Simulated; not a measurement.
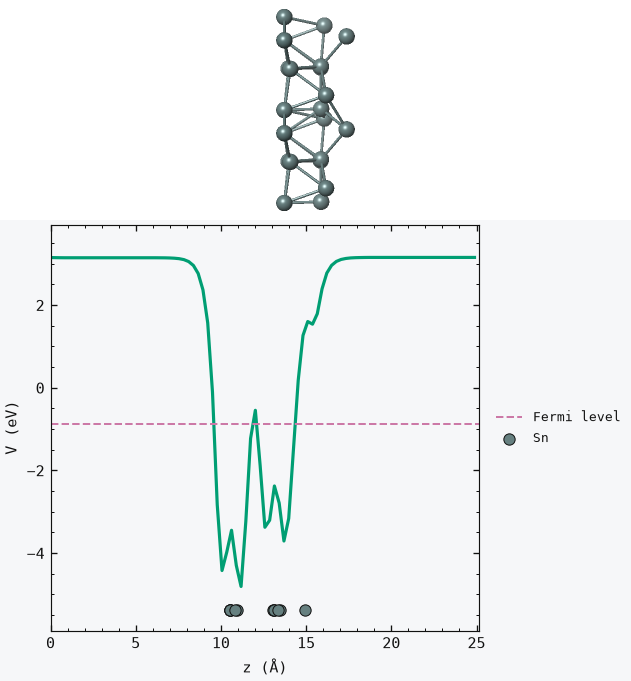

Plane-averaged electrostatic potential energy of an electron across the slab; circles at the bottom mark the heights of the atoms. The structure is drawn too.

System: a (110) slab cut from Sn (Fd-3m), 12 atoms in the cell, the slab at its places in the relaxed adsorbed structure.

```cif
data_structure
_symmetry_space_group_name_H-M 'P 1'
_symmetry_Int_Tables_number 1
_cell_length_a 9.2964
_cell_length_b 6.5736
_cell_length_c 25.1605
_cell_angle_alpha 90.000
_cell_angle_beta 90.000
_cell_angle_gamma 90.000
_cell_volume 1537.57
loop_
_atom_site_label
_atom_site_type_symbol
_atom_site_fract_x
_atom_site_fract_y
_atom_site_fract_z
_atom_site_occupancy
Sn1 Sn 0.25000 0.00000 0.31796 1
Sn2 Sn 0.75000 0.00000 0.31796 1
Sn3 Sn 0.50000 0.25000 0.31796 1
Sn4 Sn 0.00000 0.25000 0.31796 1
Sn5 Sn 0.50379 0.53110 0.42076 1
Sn6 Sn 0.03798 0.54266 0.41992 1
Sn7 Sn 0.75358 0.55766 0.33461 1
Sn8 Sn 0.25235 0.55320 0.32994 1
Sn9 Sn 0.78877 0.84152 0.43515 1
Sn10 Sn 0.41689 0.98707 0.42123 1
Sn11 Sn 0.07393 0.09213 0.43025 1
Sn12 Sn 0.61809 0.20842 0.49294 1
```

Level of theory: DFT PBE+D3(BJ), scalar-relativistic, plane waves, PAW, no spin polarisation, 2×3×1 k mesh, 420 eV cutoff, Gaussian smearing of 0.1 eV.

Question: What is the work function?

Answer: The work function is 4.04 eV, the same on both faces. The two vacuum levels agree, so the slab has no net dipole along its normal.

Question: How thick are slab and vacuum?

Answer: The outermost atoms are 4.4 Å apart, which leaves 20.8 Å of vacuum in a cell 25.2 Å high.

The atoms aren't at rest in this cell (largest force 0.7 eV/Å), so the relaxed material can differ.

The PBE+D3(BJ) single point behind this (12 atoms in its input) took 16 s of wall time on 4 threads of Arm Neoverse V2, with a peak memory of 2.5 GiB. The command was `dft run input.yaml --threads 4 --pin off --max-ram 10240MiB --backend cpu --events-out ev --progress --plain --runs-dir out`. The host was shared, and the program was a development build.
